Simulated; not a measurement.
# How fast a defect catches a hole: V_O(1) in TaAlO₄

An O vacancy (V_O(1)) in TaAlO₄ (C2/m), in a supercell of 144 atoms. It takes up a hole and goes from charge 0 to +1, without light: the energy goes into the lattice (LDA curves).

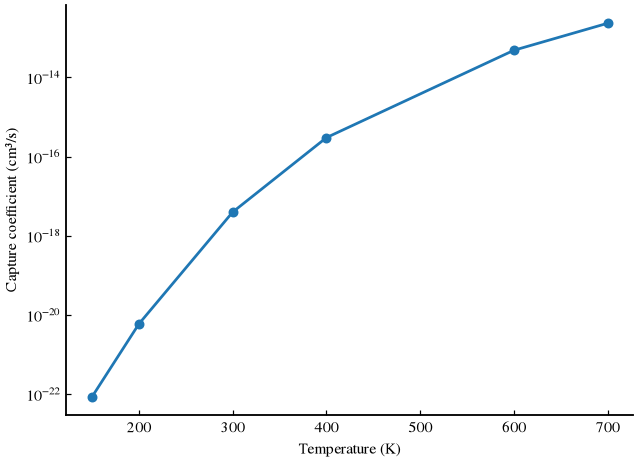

At 300 K the coefficient is 4.0 × 10⁻¹⁸ cm³/s. With 1 × 10¹⁵ such defects per cm³ a free hole would last about 250 s if nothing else caught it; capture with light isn't counted. From 150 to 700 K it changes by a factor of 2.7 × 10⁹, upwards, as is usual for capture by vibrations. Only one effective coordinate of the defect is counted, no long-range polar vibration of the host. In LDA each capture sets 2.59 eV free, which goes into vibrations; as the gap is too small there, the true figure may well be larger. Such rates depend exponentially on the curves, so errors of a power of ten or more are common, and a semilocal functional misplaces the level. Whether TaAlO₄ takes this structure at room conditions isn't tested here.

Unless a measurement is named, the values are calculated.

Measured cost of this study's runs, whether or not they are used above, all on 4 threads of Arm Neoverse V1, shared host:

| run | level | formula | atoms | charge | k-mesh | cutoff | runs | wall time |
| --- | --- | --- | --- | --- | --- | --- | --- | --- |
| SCF | LDA | TaAlO4 | 12 | 0 | 8×8×5 | 420 eV | 1 | 7.7 s |
| SCF | LDA | TaAlO4 | 144 | 0 | 1×1×1 | 420 eV | 1 | 30 s |
| relaxation of atoms | LDA | TaAlO4 | 144 | 0 | 1×1×1 | 420 eV | 2 | 94 s to 2.1 min each |
| relaxation of atoms | LDA, spin-polarised | Ta24Al24O95 | 143 | +1 | 1×1×1 | 420 eV | 1 | 6.4 min |
| relaxation of atoms | LDA | Ta24Al24O95 | 143 | 0 | 1×1×1 | 420 eV | 1 | 3.4 min |
| relaxation of atoms | LDA | TaAlO4 | 36 | 0 | 1×2×2 | 420 eV | 1 | 22 s |
| SCF and fields at the nuclei | LDA, spin-polarised | Ta24Al24O95 | 143 | +1 | 1×1×1 | 420 eV | 1 | 2.5 min |
| SCF | LDA | Ta24Al24O95 | 143 | 0 | 1×1×1 | 420 eV to 820 eV | 3 | 47 s to 3 min each |
| SCF | LDA | TaAlO4 | 36 | 0 | 1×2×2 | 420 eV | 1 | 9.1 s |
| SCF and bands | LDA | TaAlO4 | 12 | 0 | 8×8×5 | 420 eV | 2 | 26 to 53 s each |
| SCF, from a saved state | LDA, spin-polarised | Ta24Al24O95 | 143 | +1 | 1×1×1 | 420 eV | 9 | 44 s to 1.9 min each |
| SCF, from a saved state | LDA | Ta24Al24O95 | 143 | 0 | 1×1×1 | 420 eV to 820 eV | 13 | 21 s to 2.9 min each |
| SCF and states at listed k-points, from a saved state | LDA | TaAlO4 | 12 | 0 | 8×8×5 | 420 eV | 1 | 5.5 s |
| capture-carriers (post-processing) | LDA | Ta24Al24O95 | 143 | +1 | – | – | 1 | 0.54 s |

Each time is that of one step. Some steps read the files of earlier runs, which need not all be listed here.
